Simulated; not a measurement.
# H6PbCBr3N (Pm): a many-body input that goes wrong, and its mend

What is wrong with this input for H6PbCBr3N (Pm)?

Program: an electronic-structure code. Level of theory: G0W0 on r2SCAN, plane waves, PAW. Results are calculated unless marked as measured.

## 1. The starting structure

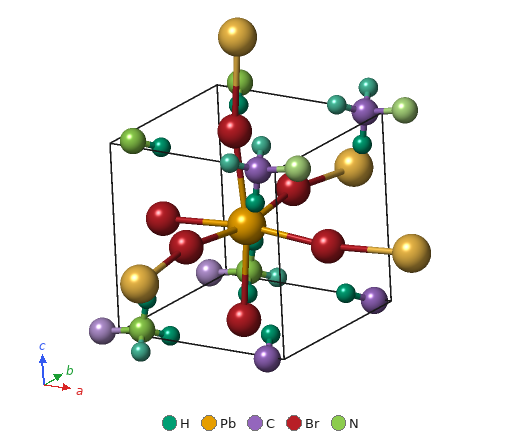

The cell as given, slightly off an axis (hydrogen teal, lead orange, carbon purple, bromine red, nitrogen green). Some periodic images of atoms are drawn too.

The cell and positions are those that the Materials Project relaxed with its own functionals (PBE, PBE+U or r2SCAN), kept fixed. Spin-orbit coupling is left out unless a step names it. The default PAW set here is soft_2. Its files were made with PBE.

## 2. First try

input.yaml reads:

```yaml
crystal:
  lattice:
    - [6.038531, 0.0, 0.0]
    - [0.0, 6.05968, 0.0]
    - [-0.007679, 0.0, 6.128174]
  atoms:
    - { symbol: H, position: [0.218258, 0.862101, 0.96819] }
    - { symbol: H, position: [0.177786, 0.0, 0.198636] }
    - { symbol: H, position: [0.825095, 0.851944, 0.061619] }
    - { symbol: H, position: [0.869341, 0.0, 0.811715] }
    - { symbol: H, position: [0.825095, 0.148056, 0.061619] }
    - { symbol: H, position: [0.218258, 0.137899, 0.96819] }
    - { symbol: Pb, position: [0.475266, 0.5, 0.477994] }
    - { symbol: C, position: [0.897311, 0.0, 0.98852] }
    - { symbol: Br, position: [0.430028, 0.5, 0.972748] }
    - { symbol: Br, position: [0.434852, 0.0, 0.512708] }
    - { symbol: Br, position: [0.966538, 0.5, 0.440736] }
    - { symbol: "N", position: [0.140606, 0.0, 0.032465] }
kpoints:
  mp_grid: { grid: [2, 2, 2] }
hamiltonian:
  xc: r2scan
scf:
  occupations: { method: fixed }
gw:
  n_empty_bands: 364
  ecut_chi: 10
  qp_bands: [v4, c4]
  qp_kpoints: band_edges
  screening: { model: contour_deformation }
```

Run with:

```
dft run input.yaml --threads 3 --pin off --max-ram 92160MiB --backend cuda --events-out ev --progress --plain --runs-dir out --devices 1 --max-vram 13GiB
```

Numbers of over 12 decimals in the logs are rounded to 6 here.

What it wrote:

```text
GPUs: using 1 of 1 available (devices: 1).
Engine: dft, x86_64-unknown-linux-gnu
Pseudopotentials: kind: paw
Pseudopotential: H, paw, valence charge 1, recommended cutoff 500 eV (meta_gga), H.paw
Pseudopotential: Pb, paw, valence charge 14, recommended cutoff 500 eV (meta_gga), Pb.paw
Pseudopotential: C, paw, valence charge 4, recommended cutoff 500 eV (meta_gga), C.paw
Pseudopotential: Br, paw, valence charge 7, recommended cutoff 500 eV (meta_gga), Br.paw
Pseudopotential: N, paw, valence charge 5, recommended cutoff 500 eV (meta_gga), N.paw
Functional definition: r2SCAN
  parameter k0 = 0.174
  parameter k1 = 0.065
  parameter a1 = 4.9479
  exchange = r2scan_x(k0 = k0, k1 = k1, a1 = a1)
  correlation = r2scan_c
device memory: the entry about to start is reckoned to put 3.0 GiB on a device that reports 56.6 GiB free (of which the cap on the GPU budget leaves the run 13.0 GiB)
GPU FFT provider: cuFFT
GPU libraries: cuBLAS 13.8.2, cuFFT 12.4.0, cuSOLVER 12.3.4
Crystal: 12 atoms, lattice volume = 224.239 Å³
Basis set: ecut = 500 eV, 5671 PW (Γ), exchange–correlation on 180×180×180 points (64 copies of the dense FFT grid, shifted against one another)
Bands: 37, of which v1, the nominal top of the filled ones, is band 25 counted from 1 (24 counted from 0)
Symmetry: 2 space group operations
Space group: Pm (ITA 6), of the structure as read, at distance tolerance 6.1e-5 Å
k-points: 8
Non-local potential: H, projectors of the file, l = 0: 2, l = 1: 1
Non-local potential: Pb, projectors of the file, l = 0: 2, l = 1: 2, l = 2: 2, l = 3: 2
Non-local potential: C, projectors of the file, l = 0: 2, l = 1: 2, l = 2: 1
Non-local potential: Br, projectors of the file, l = 0: 2, l = 1: 2, l = 2: 2
Non-local potential: N, projectors of the file, l = 0: 2, l = 1: 2, l = 2: 1
PAW form: soft (Blöchl's): semilocal exchange-correlation on the pseudo side does not see the compensation charge
PAW frozen core: Pb, regenerated for the run's functional (the file was generated under x = pbe(κ = 0.804, μ = 0.219515), c = pbe(β = 0.066725))
PAW frozen core: C, regenerated for the run's functional (the file was generated under x = pbe(κ = 0.804, μ = 0.219515), c = pbe(β = 0.066725))
PAW frozen core: Br, regenerated for the run's functional (the file was generated under x = pbe(κ = 0.804, μ = 0.219515), c = pbe(β = 0.066725))
PAW frozen core: N, regenerated for the run's functional (the file was generated under x = pbe(κ = 0.804, μ = 0.219515), c = pbe(β = 0.066725))
PAW one-centre angular grid: H, 302 points (default); XC on 160 Gauss nodes
PAW one-centre angular grid: Pb, 590 points (default); XC on 160 Gauss nodes
PAW one-centre angular grid: C, 302 points (default); XC on 239 of its mesh's 2573 points in the sphere
PAW one-centre angular grid: Br, 302 points (default); XC on 160 Gauss nodes
PAW one-centre angular grid: N, 302 points (default); XC on 160 Gauss nodes
Initial density: superposition of atomic densities (neutral atoms: chi_scale 0, normalization atom), corrected by the library's trained network
Initial wavefunctions: pseudopotential atomic-orbital guess
GPU buffer pool allocated for 91125 grid points (all kernels)
GPU transforms: local potential and band sums: pruned to the plane-wave sphere, on 45×45×45
Functional: x = r2scan, c = r2scan; τ floored in thin density (d = 2e-4 eV/Å³)
SCF iter   1: F=—  HF=-21038.150915 eV  |F-HF|=—  |Δ(HF+E_count)|=         —  Δρ=5.47e-3  dr2=1.01e-1  dr2_τ=4.48e-1  ethr=1.77e-3  ⟨swp⟩=5.1  Hψ=1204  notcnv=0  defer=73
preconditioner: auto → Resta (q_TF=auto, 2.125 Å⁻¹)  ε∞=2.3  [insulator: Δε(μ)=2.513 eV  Ē_g=15.005 eV  n_scr=32 (ndim 8)  ℏωp=17.2 eV  f_vac=0.110  ε∞_Penn≈2.3]
SCF iter   2: F=—  HF=-21037.954875 eV  |F-HF|=—  |Δ(HF+E_count)|=   1.96e-1  Δρ=2.68e-3  dr2=2.05e-2  dr2_τ=7.72e-4  ethr=2.03e-4  ⟨swp⟩=2.5  Hψ=513  notcnv=0  defer=76
[...]
device memory: the entry about to start is reckoned to put 3.8 GiB on a device that reports 63.9 GiB free (of which the cap on the GPU budget leaves the run 13.0 GiB)
NSCF: frozen V_eff on 8 k-points
[...]
device memory: the entry about to start is reckoned to put 3.5 GiB on a device that reports 64.7 GiB free (of which the cap on the GPU budget leaves the run 13.0 GiB)
NSCF: frozen V_eff on 8 k-points
G₀W₀ screening: q 1/8
[... further progress lines ...]
device memory: the entry about to start is reckoned to put 0.8 GiB on a device that reports 69.9 GiB free (of which the cap on the GPU budget leaves the run 13.0 GiB)
NSCF: frozen V_eff on 1 k-points
device memory: the entry about to start is reckoned to put 0.8 GiB on a device that reports 70.4 GiB free (of which the cap on the GPU budget leaves the run 13.0 GiB)
NSCF: frozen V_eff on 1 k-points
SCF converged after 8 iterations
Free energy (F): -21037.951761 eV
Harris-Foulkes:  -21037.951761 eV  (|F-HF|=9.92e-9)
Internal energy: -21037.951761 eV  (E = F + TS)
E sigma→0 (E₀):  -21037.951761 eV
Fermi energy:    1.317335 eV
--- Per-component energies (eV) ---
  E_band       = -374.120857
  E_kinetic    = 991.790633
  E_local      = -3158.844380  (includes V_loc(G=0)·N_el)
  E_nonlocal   = 642.442990
  E_hartree    = 1111.688000
  E_xc         = -1121.065244
  E_vxc        = -715.099622  (∫ρ·V_xc dr)
  E_paw        = -17473.681269  (= ΣΔE_a)
  E_vpaw       = -399.414291  (= ΣTr[D̂ρ^β])
  E_aug_tail   = -0.002800  (compensation charges beyond the density's cutoff)
  E_vtau       = 41.630208  (kinetic-family band-sum trace: ∫τ·v_τ [+ j·A + Jᵃ·Aᵃ] dr)
  E_ewald      = -2030.716275
  E_core_change = 0.436583  (= ΣΔE_core)
  E_smearing   = -0.000000  (= −TS)
  E_closure    = -0.000000  (closes the sum)
  Σ components = -21037.951761   (vs F -21037.951761, Δ=0.00e0)
--- Band table (eV; the first three rows and the last of 8) ---
  k-point 0: bands = [... 21 lower, -0.2226, -0.1160, 0.1933, 0.2134, 5.8321, 6.9206, 7.0236, 7.5237, ... 8 higher]
  k-point 1: bands = [... 21 lower, -0.1103, -0.0638, 0.1830, 0.2599, 4.4703, 6.8545, 7.0180, 7.2330, ... 8 higher]
  k-point 2: bands = [... 21 lower, -0.0996, -0.0113, 0.1777, 0.2646, 4.5566, 6.6283, 7.1906, 7.2544, ... 8 higher]
  k-point 7: bands = [... 21 lower, -0.0217, 0.4163, 0.4179, 1.3173, 3.7369, 3.7567, 3.9744, 7.0654, ... 8 higher]
--- G₀W₀: contour deformation, 6 samples at zero and on the imaginary axis and 1 off it, 8 q-points, 364 empty bands' worth ---
  eigenvalues of the whole cell's RPA ε∞ on this k-mesh (on a slab, of 1 + 4πα/V) = 5.6341, 5.9456, 6.5998; static W/v taken at q = 0 is 0.165025
  gw.qp_kpoints: band_edges: 8 of 8 stored k-points solved, in 1 pass; an edge of the gap read off the rows below is read off those points alone
    ik  band        ε_KS         Σx   Σc(E_QP)       V_xc       Z   E_QP_lin       E_QP  E_QP is
     0    22     -0.2226   -19.0598     3.0047   -15.4921  0.7881    -0.7936    -0.7856  root
     0    23     -0.1160   -19.1095     2.9521   -15.6245  0.7887    -0.6562    -0.6490  root
     0    24      0.1933   -19.0750     2.9831   -15.5395  0.7850    -0.3672    -0.3592  root
     0    25      0.2134   -19.0781     2.9740   -15.5554  0.7851    -0.3432    -0.3353  root
     0    26      5.8321    -4.0799    -3.2534    -7.7703  0.8223     6.2727     6.2691  root
     0    27      6.9206    -8.3073    -3.4363   -12.6531  0.7900     7.8604     7.8301  root
     0    28      7.0236    -7.8590    -3.4357   -12.1899  0.7925     7.9474     7.9188  root
     0    29      7.5237    -4.0557    -3.3086    -7.8044  0.8126     7.9681     7.9639  root
     1    22     -0.1103   -18.7879     2.9144   -15.3490  0.7839    -0.6421    -0.6347  root
     1    23     -0.0638   -19.2756     2.9690   -15.7634  0.7897    -0.6145    -0.6071  root
     1    24      0.1830   -19.0299     2.9790   -15.4981  0.7849    -0.3779    -0.3698  root
     1    25      0.2599   -19.4271     2.6299   -16.4788  0.7963    -0.0608    -0.0585  root
     1    26      4.4703    -8.5449    -3.0650   -12.5557  0.8039     5.4376     5.4161  root
     1    27      6.8545    -8.9045    -3.4036   -13.2855  0.7840     7.8602     7.8318  root
[...]
7    25      1.3173   -19.5351     2.1451   -17.3990  0.8086     1.3264     1.3264  root
     7    26      3.7369    -7.5029    -2.9932   -11.3304  0.8101     4.5859     4.5712  root
     7    27      3.7567    -7.4702    -2.9990   -11.3121  0.8104     4.6146     4.5995  root
     7    28      3.9744    -7.6829    -2.9781   -11.5160  0.8104     4.8450     4.8294  root
     7    29      7.0654    -4.0096    -3.3519    -8.0346  0.8208     7.7474     7.7384  root
```

The job ended after 22 s (1 × NVIDIA H100 80GB HBM3 (shared by 6 runs) with 3 threads of AMD EPYC 7R13 (Zen 3), shared host; peak memory 1.8 GiB).

**Diagnosis.**

The run ended normally, though the input holds a fault or crude settings.

The fault: screening cutoff of 10 eV. Nearly all local fields and short-range correlation are left out.

It printed a gap of 3.24 eV, which is an artefact of the settings.

## 3. A better input

G0W0 replaces the xc potential by the self-energy, built once from these orbitals. Only a window of levels is corrected, while the sums run over the empty bands that the input names.

input.yaml, as its differences from that of step 2:

```diff
@@ -25,4 +25,4 @@
 gw:
-  n_empty_bands: 364
-  ecut_chi: 10
+  n_empty_bands: 434
+  ecut_chi: 90
   qp_bands: [v4, c4]
```

What it wrote:

```text
GPUs: using 1 of 1 available (devices: 1).
[...]
GPU FFT provider: cuFFT
GPU libraries: cuBLAS 13.8.2, cuFFT 12.4.0, cuSOLVER 12.3.4
Crystal: 12 atoms, lattice volume = 224.239 Å³
Basis set: ecut = 500 eV, 5671 PW (Γ), exchange–correlation on 180×180×180 points (64 copies of the dense FFT grid, shifted against one another)
Bands: 37, of which v1, the nominal top of the filled ones, is band 25 counted from 1 (24 counted from 0)
[... 1 set-up line as in the run before ...]
[...]
k-points: 8
[...]
GPU buffer pool allocated for 91125 grid points (all kernels)
[...]
SCF iter   1: F=—  HF=-21038.150915 eV  |F-HF|=—  |Δ(HF+E_count)|=         —  Δρ=5.47e-3  dr2=1.01e-1  dr2_τ=4.48e-1  ethr=1.77e-3  ⟨swp⟩=5.1  Hψ=1204  notcnv=0  defer=73
[...]
0    22     -0.2226   -19.0598     2.7582   -15.4921  0.7464    -1.0507    -1.0321  root
     0    23     -0.1160   -19.1095     2.7073   -15.6245  0.7462    -0.9109    -0.8938  root
     0    24      0.1933   -19.0750     2.7500   -15.5395  0.7421    -0.6106    -0.5923  root
     0    25      0.2134   -19.0781     2.7451   -15.5554  0.7417    -0.5823    -0.5642  root
     0    26      5.8321    -4.0799    -3.3700    -7.7703  0.8136     6.1544     6.1525  root
     0    27      6.9206    -8.3073    -3.8645   -12.6531  0.7600     7.4106     7.4019  root
     0    28      7.0236    -7.8590    -3.8572   -12.1899  0.7649     7.5062     7.4973  root
     0    29      7.5237    -4.0557    -3.4395    -7.8044  0.8006     7.8351     7.8329  root
[...]
7    26      3.7369    -7.5029    -3.4199   -11.3304  0.7882     4.1479     4.1445  root
     7    27      3.7567    -7.4702    -3.4284   -11.3121  0.7889     4.1736     4.1701  root
     7    28      3.9744    -7.6829    -3.4141   -11.5160  0.7886     4.3970     4.3935  root
     7    29      7.0654    -4.0096    -3.5557    -8.0346  0.8090     7.5390     7.5346  root
[key lines of the parts left out:]
SCF converged after 8 iterations
Free energy (F): -21037.951761 eV
Fermi energy:    1.317335 eV
```

Run time: 19 s. Hardware: 1 × NVIDIA H100 80GB HBM3 (shared by 6 runs) with 3 threads; peak memory 1.9 GiB.

This step gave:

```yaml
bands_summed: 459
rpa_eps_infinity_on_this_mesh_eigenvalues: 4.974, 5.265, 5.900
plane_waves_in_the_screening_matrix: 457
q_points_in_the_mesh: 8
g0w0_gap_on_the_mesh: 3.374 eV
k_of_the_valence_top: -0.5, -0.5, -0.5
k_of_the_conduction_bottom: -0.5, -0.5, -0.5
starting_gap_on_the_mesh: 2.420 eV
z_at_the_valence_top: 0.7700
z_at_the_conduction_bottom: 0.7882
least_direct_g0w0_gap_on_the_computed_points: 3.374 eV
```

The gap on the mesh goes from 2.42 eV to 3.37 eV, a correction of +0.95 eV. Between the two edge states, bare exchange in place of the xc potential would open the gap by 5.96 eV, and correlation takes back 5.01 eV.

## 4. What came out

```yaml
first_try: converged after 22 s
better_run: G0W0 gap on the mesh 3.37 eV (2×2×2 mesh, 434 empty bands, screening to 90 eV)
```

The second run differs in: empty bands and screening cutoff (eV). Bands and cutoff are finite, so the gap is not at the basis limit. The miss can reach some tenths of an eV and take either sign; the mesh is an error of its own. The 2×2×2 mesh is coarse for this cell (its supercell is 12 Å along the shortest edge). The RPA ε∞ on it, from the r2SCAN start, is 4.97, 5.27 and 5.90; such meshes misread the long-range screening, most where the gap is narrow. Where an edge is built on 6p states of lead, bismuth or thallium, scalar-relativistic gaps usually stand too wide, by a few tenths to over one eV. The many-body steps are scalar-relativistic: spin-orbit coupling is not in them.

[Paths, hosts, dates, memory and timing lines, banners, echoed tables and standing remarks are left out of the program output.]

[Logs are printed without paths, hosts, clocks, repeated set-up lines and the standing remarks that a program may print on its own settings, such as how far it seeks lower states.]

[Runs of the session that timed out or met a known fault of the program may be left out.]

[Cells called generated may have been cut or substituted from an entry of the Crystallography Open Database or the Materials Project.]

[Hosts, paths, dates, database ids (printed as entryN), source tags and the programs' standing remarks are cut or masked in the printed files.]
